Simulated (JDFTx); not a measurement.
# Y: geometry relaxation (part 1 of 2)

Y (P6₃/mmc, 4 atoms in the cell), computed with Kohn-Sham DFT of a periodic cell, PBEsol, PseudoDojo-SR-PBEsol-0.4.1-standard, no spin polarisation (JDFTx 1.7.0 (patched build)).

The structure derives from a Materials Project entry.

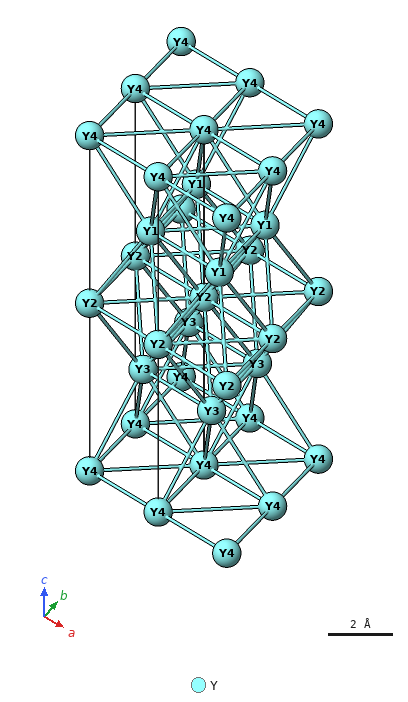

**Figure 1.** The starting structure (ball-and-stick view of the cell of the calculation, repeated 2 × 2 × 1, seen at an oblique angle; atoms are numbered from 1 in the order of the input). An atom can appear more than once, as a periodic image. Near neighbours in the periodic cell (some may lie outside the picture): Y has 12 Y at 3.63 to 3.64 Å.

The input:
```
lattice \
    6.8834108218    -3.4417054109     0.0000000000 \
    0.0000000000     5.9612086364     0.0000000000 \
    0.0000000000     0.0000000000    22.3821625459
coords-type Lattice
ion Y      0.6666666667     0.3333333333     0.7500000000 1
ion Y      0.0000000000     0.0000000000     0.5000000000 1
ion Y      0.3333333333     0.6666666667     0.2500000000 1
ion Y      0.0000000000     0.0000000000     0.0000000000 1

ion-species pseudo/Y.upf
elec-cutoff 36 288
elec-ex-corr gga-PBEsol
kpoint-folding 5 5 2
elec-smearing Fermi 0.0018374661
elec-n-bands 30
electronic-SCF nIterations 100 energyDiffThreshold 1e-09
electronic-minimize nIterations 30 energyDiffThreshold 1e-7
forces-output-coords Cartesian
lattice-minimize nIterations 40 energyDiffThreshold 1e-6

dump-name run.$VAR
dump End Ecomponents EigStats BandEigs Kpoints Forces Stress
```

Run on 1 thread of Intel Xeon (Granite Rapids), 32 GiB of memory available, shared host.

Launched with:
```bash
jdftx -c 1 -i Y.in -o Y.out
```

What the program printed:
```
*************** JDFTx 1.7.0 (patched build) ***************

Input parsed successfully to the following command list (including defaults):
[... the input with its defaults ...]

---------- Setting up symmetries ----------

Found 24 point-group symmetries of the bravais lattice
Found 24 space-group symmetries with basis
Applied RMS atom displacement 2.81014e-10 bohrs to make symmetries exact.

---------- Initializing the Grid ----------
R =
[      6.88341     -3.44171            0  ]
[            0      5.96121            0  ]
[            0            0      22.3822  ]
unit cell volume = 918.417
G =
[   0.912801   0.527006         -0  ]
[          0    1.05401          0  ]
[          0         -0   0.280723  ]
Minimum fftbox size, Smin = [  56  56  172  ]
Chosen fftbox size, S = [  56  56  180  ]

---------- Initializing tighter grid for wavefunction operations ----------
R =
[      6.88341     -3.44171            0  ]
[            0      5.96121            0  ]
[            0            0      22.3822  ]
unit cell volume = 918.417
G =
[   0.912801   0.527006         -0  ]
[          0    1.05401          0  ]
[          0         -0   0.280723  ]
Minimum fftbox size, Smin = [  40  40  124  ]
Chosen fftbox size, S = [  40  40  126  ]

---------- Exchange Correlation functional ----------
Initalized PBEsol GGA exchange.
Initalized PBEsol GGA correlation.

---------- Setting up pseudopotentials ----------
Width of ionic core gaussian charges (only for fluid interactions / plotting) set to 0

Reading pseudopotential file 'pseudo/Y.upf':
  'Y' pseudopotential, 'PBESOL' functional
  Generated using ONCVPSP code by D. R. Hamann
  11 valence electrons, 4 orbitals, 6 projectors, 1001 radial grid points, with lMax = 2
    4S    l: 0   occupation:  2.0   eigenvalue: -1.762145
    4P    l: 1   occupation:  6.0   eigenvalue: -1.024844
    4D    l: 2   occupation:  1.0   eigenvalue: -0.092844
    5S    l: 0   occupation:  2.0   eigenvalue: -0.151414
  Core radius for overlap checks: 1.53 bohrs.

Initialized 1 species with 4 total atoms.

Folded 1 k-points by 5x5x2 to 50 k-points.

---------- Setting up k-points, bands, fillings ----------
Reduced to 10 k-points under symmetry.
Computing the number of bands and number of electrons
Calculating initial fillings.
nElectrons:  44.000000   nBands: 30   nStates: 10

----- Setting up reduced wavefunction bases (one per k-point) -----
average nbasis = 9475.100 , ideal nbasis = 9475.187

---------- Setting up ewald sum ----------
Optimum gaussian width for ewald sums = 3.077845 bohr.
Real space sum over 1183 unit cells with max indices [  6  6  3  ]
Reciprocal space sum over 3025 terms with max indices [  5  5  12  ]

---------- Allocating electronic variables ----------
Initializing wave functions:  linear combination of atomic orbitals
Y pseudo-atom occupations:   s ( 2 2 )  p ( 6 )  d ( 1 )
	FillingsUpdate:  mu: +0.354597334  nElectrons: 44.000000
LCAOMinimize: Iter:   0  F: -154.1922577232996616  |grad|_K:  3.210e-04  alpha:  1.000e+00
	FillingsUpdate:  mu: +0.354449092  nElectrons: 44.000000
LCAOMinimize: Iter:   1  F: -154.1923808172021211  |grad|_K:  1.115e-04  alpha:  1.423e-01  linmin:  1.649e-03  cgtest:  4.204e-03
LCAOMinimize: 	Predicted alpha/alphaT>3.000000, increasing alphaT to 4.270172e-01.
[... 4 lines of inner loops ...]
	FillingsUpdate:  mu: +0.354226715  nElectrons: 44.000000
LCAOMinimize: Iter:   4  F: -154.1924623595417359  |grad|_K:  3.936e-07  alpha:  2.708e-01  linmin: -3.870e-04  cgtest:  1.064e-01
LCAOMinimize: Encountered beta<0, resetting CG.
LCAOMinimize: Converged (|Delta F|<1.000000e-06 for 2 iters).

--------- Lattice Minimization ---------

-------- Electronic minimization -----------
Will mix electronic density at each iteration.
	FillingsUpdate:  mu: +0.354226715  nElectrons: 44.000000
	FillingsUpdate:  mu: +0.339011121  nElectrons: 44.000000
SCF: Cycle:  0   F: -154.273477478722413   dF: -8.102e-02   |Residual|: 6.643e-02   |deigs|: 1.137e-02
	FillingsUpdate:  mu: +0.335204449  nElectrons: 44.000000
SCF: Cycle:  1   F: -154.278225281187304   dF: -4.748e-03   |Residual|: 4.082e-02   |deigs|: 1.023e-02
	FillingsUpdate:  mu: +0.331516931  nElectrons: 44.000000
SCF: Cycle:  2   F: -154.280190577502339   dF: -1.965e-03   |Residual|: 1.292e-02   |deigs|: 1.274e-02
	FillingsUpdate:  mu: +0.332371888  nElectrons: 44.000000
SCF: Cycle:  3   F: -154.280226325904295   dF: -3.575e-05   |Residual|: 7.396e-03   |deigs|: 3.562e-03
	FillingsUpdate:  mu: +0.331835736  nElectrons: 44.000000
SCF: Cycle:  4   F: -154.280282032776142   dF: -5.571e-05   |Residual|: 1.073e-03   |deigs|: 1.763e-03
	FillingsUpdate:  mu: +0.331792501  nElectrons: 44.000000
SCF: Cycle:  5   F: -154.280287711290498   dF: -5.679e-06   |Residual|: 3.826e-04   |deigs|: 1.818e-04
	FillingsUpdate:  mu: +0.331835350  nElectrons: 44.000000
SCF: Cycle:  6   F: -154.280289912106809   dF: -2.201e-06   |Residual|: 2.703e-04   |deigs|: 1.494e-04
	FillingsUpdate:  mu: +0.331814252  nElectrons: 44.000000
SCF: Cycle:  7   F: -154.280291367508710   dF: -1.455e-06   |Residual|: 3.808e-05   |deigs|: 7.636e-05
	FillingsUpdate:  mu: +0.331816966  nElectrons: 44.000000
SCF: Cycle:  8   F: -154.280292095290605   dF: -7.278e-07   |Residual|: 4.214e-05   |deigs|: 1.264e-05
	FillingsUpdate:  mu: +0.331816818  nElectrons: 44.000000
SCF: Cycle:  9   F: -154.280292501848407   dF: -4.066e-07   |Residual|: 5.805e-05   |deigs|: 8.790e-06
	FillingsUpdate:  mu: +0.331816036  nElectrons: 44.000000
SCF: Cycle: 10   F: -154.280292726481832   dF: -2.246e-07   |Residual|: 4.627e-05   |deigs|: 8.287e-06
	FillingsUpdate:  mu: +0.331815142  nElectrons: 44.000000
SCF: Cycle: 11   F: -154.280292846836119   dF: -1.204e-07   |Residual|: 4.602e-05   |deigs|: 9.011e-06
	FillingsUpdate:  mu: +0.331815164  nElectrons: 44.000000
SCF: Cycle: 12   F: -154.280292912674469   dF: -6.584e-08   |Residual|: 4.686e-05   |deigs|: 8.242e-06
	FillingsUpdate:  mu: +0.331815132  nElectrons: 44.000000
SCF: Cycle: 13   F: -154.280292946160330   dF: -3.349e-08   |Residual|: 5.063e-05   |deigs|: 7.444e-06
	FillingsUpdate:  mu: +0.331815172  nElectrons: 44.000000
SCF: Cycle: 14   F: -154.280292962846886   dF: -1.669e-08   |Residual|: 5.416e-05   |deigs|: 6.448e-06
	FillingsUpdate:  mu: +0.331815158  nElectrons: 44.000000
SCF: Cycle: 15   F: -154.280292971445419   dF: -8.599e-09   |Residual|: 5.616e-05   |deigs|: 6.035e-06
	FillingsUpdate:  mu: +0.331815298  nElectrons: 44.000000
SCF: Cycle: 16   F: -154.280292977359267   dF: -5.914e-09   |Residual|: 5.402e-05   |deigs|: 7.294e-06
	FillingsUpdate:  mu: +0.331815155  nElectrons: 44.000000
SCF: Cycle: 17   F: -154.280292976658046   dF: +7.012e-10   |Residual|: 6.230e-05   |deigs|: 1.020e-05
	FillingsUpdate:  mu: +0.331815420  nElectrons: 44.000000
SCF: Cycle: 18   F: -154.280292982447122   dF: -5.789e-09   |Residual|: 5.123e-05   |deigs|: 8.845e-06
	FillingsUpdate:  mu: +0.331816189  nElectrons: 44.000000
SCF: Cycle: 19   F: -154.280292987804700   dF: -5.358e-09   |Residual|: 3.316e-05   |deigs|: 5.866e-06
	FillingsUpdate:  mu: +0.331816419  nElectrons: 44.000000
SCF: Cycle: 20   F: -154.280292991157779   dF: -3.353e-09   |Residual|: 1.818e-05   |deigs|: 4.391e-06
	FillingsUpdate:  mu: +0.331816175  nElectrons: 44.000000
SCF: Cycle: 21   F: -154.280292990397868   dF: +7.599e-10   |Residual|: 2.427e-05   |deigs|: 3.287e-06
	FillingsUpdate:  mu: +0.331816182  nElectrons: 44.000000
SCF: Cycle: 22   F: -154.280292991254015   dF: -8.561e-10   |Residual|: 2.047e-05   |deigs|: 2.315e-06
	FillingsUpdate:  mu: +0.331816550  nElectrons: 44.000000
SCF: Cycle: 23   F: -154.280292991846295   dF: -5.923e-10   |Residual|: 1.514e-05   |deigs|: 1.846e-06
SCF: Converged (|Delta E|<1.000000e-09 for 2 iters).

Setting wave functions to eigenvectors of Hamiltonian
# Lattice vectors:
R =
[      6.88341     -3.44171            0  ]
[            0      5.96121            0  ]
[            0            0      22.3822  ]
unit cell volume = 918.417

# Strain tensor in Cartesian coordinates:
[            0            0            0  ]
[            0            0            0  ]
[            0            0            0  ]

# Stress tensor in Cartesian coordinates [Eh/a0^3]:
[  9.93231e-05            0            0  ]
[            0  9.93231e-05            0  ]
[            0            0  0.000134947  ]

# Ionic positions in lattice coordinates:
ion Y   0.666666666666667   0.333333333333333   0.750000000000000 1
ion Y   0.000000000000000   0.000000000000000   0.500000000000000 1
ion Y   0.333333333333333   0.666666666666667   0.250000000000000 1
ion Y   0.000000000000000   0.000000000000000   0.000000000000000 1

# Forces in Cartesian coordinates:
force Y   0.000000000000000   0.000000000000000  -0.000000000000000 1
force Y  -0.000000000000000   0.000000000000000   0.000000000000000 1
force Y   0.000000000000000  -0.000000000000000  -0.000000000000000 1
force Y   0.000000000000000  -0.000000000000000  -0.000000000000000 1

# Energy components:
   Eewald =     -114.1435663464692567
       EH =       26.9248789468194865
     Eloc =     -107.2321261945340041
      Enl =       16.8924551674486807
      Exc =      -31.4752206508531067
 Exc_core =        8.8397607172614716
       KE =       45.9162973215157209
-------------------------------------
     Etot =     -154.2775210388110452
       TS =        0.0027719530352516
-------------------------------------
        F =     -154.2802929918462951

LatticeMinimize: Iter:   0  F: -154.280292991846295  |grad|_K:  1.840e-02

#--- Lowdin population analysis ---
# oxidation-state Y +0.078 +0.049 +0.078 +0.049

-------- Electronic minimization -----------
Will mix electronic density at each iteration.
	FillingsUpdate:  mu: +0.331816550  nElectrons: 44.000000
	FillingsUpdate:  mu: +0.333129109  nElectrons: 44.000000
SCF: Cycle:  0   F: -154.280625948602051   dF: -3.974e-05   |Residual|: 3.448e-04   |deigs|: 3.072e-06
	FillingsUpdate:  mu: +0.333134687  nElectrons: 44.000000
SCF: Cycle:  1   F: -154.280626162500170   dF: -2.139e-07   |Residual|: 2.111e-04   |deigs|: 1.918e-05
	FillingsUpdate:  mu: +0.333143544  nElectrons: 44.000000
SCF: Cycle:  2   F: -154.280626237389043   dF: -7.489e-08   |Residual|: 4.931e-05   |deigs|: 2.337e-05
	FillingsUpdate:  mu: +0.333146050  nElectrons: 44.000000
SCF: Cycle:  3   F: -154.280626260646756   dF: -2.326e-08   |Residual|: 1.555e-05   |deigs|: 8.161e-06
	FillingsUpdate:  mu: +0.333147210  nElectrons: 44.000000
SCF: Cycle:  4   F: -154.280626268918525   dF: -8.272e-09   |Residual|: 3.651e-06   |deigs|: 4.282e-06
	FillingsUpdate:  mu: +0.333147267  nElectrons: 44.000000
SCF: Cycle:  5   F: -154.280626272842170   dF: -3.924e-09   |Residual|: 3.361e-06   |deigs|: 5.121e-07
	FillingsUpdate:  mu: +0.333147347  nElectrons: 44.000000
SCF: Cycle:  6   F: -154.280626274326210   dF: -1.484e-09   |Residual|: 4.038e-06   |deigs|: 4.902e-07
	FillingsUpdate:  mu: +0.333147320  nElectrons: 44.000000
SCF: Cycle:  7   F: -154.280626275265661   dF: -9.395e-10   |Residual|: 5.771e-06   |deigs|: 3.949e-07
	FillingsUpdate:  mu: +0.333147357  nElectrons: 44.000000
SCF: Cycle:  8   F: -154.280626275645034   dF: -3.794e-10   |Residual|: 6.388e-06   |deigs|: 3.798e-07
SCF: Converged (|Delta E|<1.000000e-09 for 2 iters).

Setting wave functions to eigenvectors of Hamiltonian
LatticeMinimize: 	Wolfe criterion not satisfied: alpha: 1  (E-E0)/|gdotd0|: -0.98398  gdotd/gdotd0: 0.967257 (taking cubic step)

-------- Electronic minimization -----------
Will mix electronic density at each iteration.
	FillingsUpdate:  mu: +0.333147357  nElectrons: 44.000000
	FillingsUpdate:  mu: +0.335786963  nElectrons: 44.000000
SCF: Cycle:  0   F: -154.281257840861656   dF: -1.594e-04   |Residual|: 6.897e-04   |deigs|: 1.119e-05
	FillingsUpdate:  mu: +0.335799931  nElectrons: 44.000000
SCF: Cycle:  1   F: -154.281258559231759   dF: -7.184e-07   |Residual|: 4.232e-04   |deigs|: 3.485e-05
	FillingsUpdate:  mu: +0.335819882  nElectrons: 44.000000
SCF: Cycle:  2   F: -154.281258874459269   dF: -3.152e-07   |Residual|: 4.999e-05   |deigs|: 5.426e-05
	FillingsUpdate:  mu: +0.335821361  nElectrons: 44.000000
SCF: Cycle:  3   F: -154.281258962332515   dF: -8.787e-08   |Residual|: 3.775e-05   |deigs|: 5.386e-06
	FillingsUpdate:  mu: +0.335824763  nElectrons: 44.000000
SCF: Cycle:  4   F: -154.281259001382153   dF: -3.905e-08   |Residual|: 8.348e-06   |deigs|: 1.230e-05
	FillingsUpdate:  mu: +0.335824790  nElectrons: 44.000000
SCF: Cycle:  5   F: -154.281259014121304   dF: -1.274e-08   |Residual|: 4.113e-06   |deigs|: 3.793e-07
	FillingsUpdate:  mu: +0.335825047  nElectrons: 44.000000
SCF: Cycle:  6   F: -154.281259020951438   dF: -6.830e-09   |Residual|: 3.699e-06   |deigs|: 8.039e-07
	FillingsUpdate:  mu: +0.335825203  nElectrons: 44.000000
SCF: Cycle:  7   F: -154.281259023509222   dF: -2.558e-09   |Residual|: 3.535e-06   |deigs|: 5.227e-07
	FillingsUpdate:  mu: +0.335825553  nElectrons: 44.000000
SCF: Cycle:  8   F: -154.281259025232600   dF: -1.723e-09   |Residual|: 8.191e-07   |deigs|: 1.186e-06
	FillingsUpdate:  mu: +0.335825531  nElectrons: 44.000000
SCF: Cycle:  9   F: -154.281259025658102   dF: -4.255e-10   |Residual|: 1.523e-06   |deigs|: 1.371e-07
	FillingsUpdate:  mu: +0.335825601  nElectrons: 44.000000
SCF: Cycle: 10   F: -154.281259026041425   dF: -3.833e-10   |Residual|: 1.154e-06   |deigs|: 2.727e-07
SCF: Converged (|Delta E|<1.000000e-09 for 2 iters).

Setting wave functions to eigenvectors of Hamiltonian
# Lattice vectors:
R =
[      6.86349     -3.43174            0  ]
[            0      5.94395            0  ]
[            0            0      22.2942  ]
unit cell volume = 909.518

# Strain tensor in Cartesian coordinates:
[  -0.00289449            0            0  ]
[            0  -0.00289449            0  ]
[            0            0  -0.00393174  ]

# Stress tensor in Cartesian coordinates [Eh/a0^3]:
[  8.90375e-05            0            0  ]
[            0  8.90375e-05            0  ]
[            0            0  0.000124274  ]

# Ionic positions in lattice coordinates:
ion Y   0.666666666666667   0.333333333333333   0.750000000000000 1
ion Y   0.000000000000000  -0.000000000000000   0.500000000000000 1
ion Y   0.333333333333333   0.666666666666667   0.250000000000000 1
ion Y  -0.000000000000000  -0.000000000000000   0.000000000000000 1

# Forces in Cartesian coordinates:
force Y   0.000000000000000  -0.000000000000000   0.000000000000000 1
force Y   0.000000000000000   0.000000000000000   0.000000000000000 1
force Y   0.000000000000000  -0.000000000000000   0.000000000000000 1
force Y  -0.000000000000000  -0.000000000000000   0.000000000000000 1

# Energy components:
   Eewald =     -114.5144460404878544
       EH =       26.7623219112170574
     Eloc =     -106.7173716219632098
      Enl =       16.8924783852611640
      Exc =      -31.4874979641559314
 Exc_core =        8.8397607252225150
       KE =       45.9462567025456821
-------------------------------------
     Etot =     -154.2784979023605842
       TS =        0.0027611236808449
-------------------------------------
        F =     -154.2812590260414254

LatticeMinimize: Iter:   1  F: -154.281259026041425  |grad|_K:  1.655e-02  alpha:  3.000e+00  linmin: -9.999e-01

#--- Lowdin population analysis ---
# oxidation-state Y +0.076 +0.047 +0.076 +0.047

-------- Electronic minimization -----------
Will mix electronic density at each iteration.
	FillingsUpdate:  mu: +0.335825601  nElectrons: 44.000000
	FillingsUpdate:  mu: +0.372486828  nElectrons: 44.000000
SCF: Cycle:  0   F: -154.285039984731242   dF: -2.361e-02   |Residual|: 1.038e-02   |deigs|: 1.671e-03
	FillingsUpdate:  mu: +0.372594446  nElectrons: 44.000000
SCF: Cycle:  1   F: -154.285190435068387   dF: -1.505e-04   |Residual|: 6.191e-03   |deigs|: 3.077e-04
	FillingsUpdate:  mu: +0.372855981  nElectrons: 44.000000
[... 13 further cycles ...]
SCF: Cycle: 15   F: -154.285222985716644   dF: -4.941e-10   |Residual|: 6.408e-07   |deigs|: 5.022e-07
	FillingsUpdate:  mu: +0.372888823  nElectrons: 44.000000
SCF: Cycle: 16   F: -154.285222985998786   dF: -2.821e-10   |Residual|: 1.412e-06   |deigs|: 3.439e-07
SCF: Converged (|Delta E|<1.000000e-09 for 2 iters).

Setting wave functions to eigenvectors of Hamiltonian
# Lattice vectors:
R =
[      6.69261      -3.3463            0  ]
[            0      5.79597            0  ]
[            0            0      21.5172  ]
unit cell volume = 834.656

# Strain tensor in Cartesian coordinates:
[   -0.0277193            0            0  ]
[            0   -0.0277193            0  ]
[            0            0   -0.0386438  ]

# Stress tensor in Cartesian coordinates [Eh/a0^3]:
[ -1.43231e-05            0            0  ]
[            0 -1.43231e-05            0  ]
[            0            0  1.03428e-05  ]

# Ionic positions in lattice coordinates:
ion Y   0.666666666666667   0.333333333333333   0.750000000000000 1
ion Y  -0.000000000000000  -0.000000000000000   0.500000000000000 1
ion Y   0.333333333333333   0.666666666666667   0.250000000000000 1
ion Y   0.000000000000000   0.000000000000000   0.000000000000000 1

# Forces in Cartesian coordinates:
force Y  -0.000000000000000   0.000000000000000   0.000000000000000 1
force Y   0.000000000000000   0.000000000000000  -0.000000000000000 1
force Y  -0.000000000000000  -0.000000000000000   0.000000000000000 1
force Y   0.000000000000000  -0.000000000000000  -0.000000000000000 1

# Energy components:
   Eewald =     -117.8368150622969210
       EH =       25.3305199296829073
     Eloc =     -102.1329089068554055
      Enl =       16.8918453679879796
      Exc =      -31.5996549559485196
 Exc_core =        8.8397606710522947
       KE =       46.2246297986508878
-------------------------------------
     Etot =     -154.2826231577267890
       TS =        0.0025998282720047
-------------------------------------
        F =     -154.2852229859987858

LatticeMinimize: Iter:   2  F: -154.285222985998786  |grad|_K:  1.953e-03  alpha:  1.000e+00  linmin:  3.131e-01

#--- Lowdin population analysis ---
# oxidation-state Y +0.061 +0.029 +0.061 +0.029
```
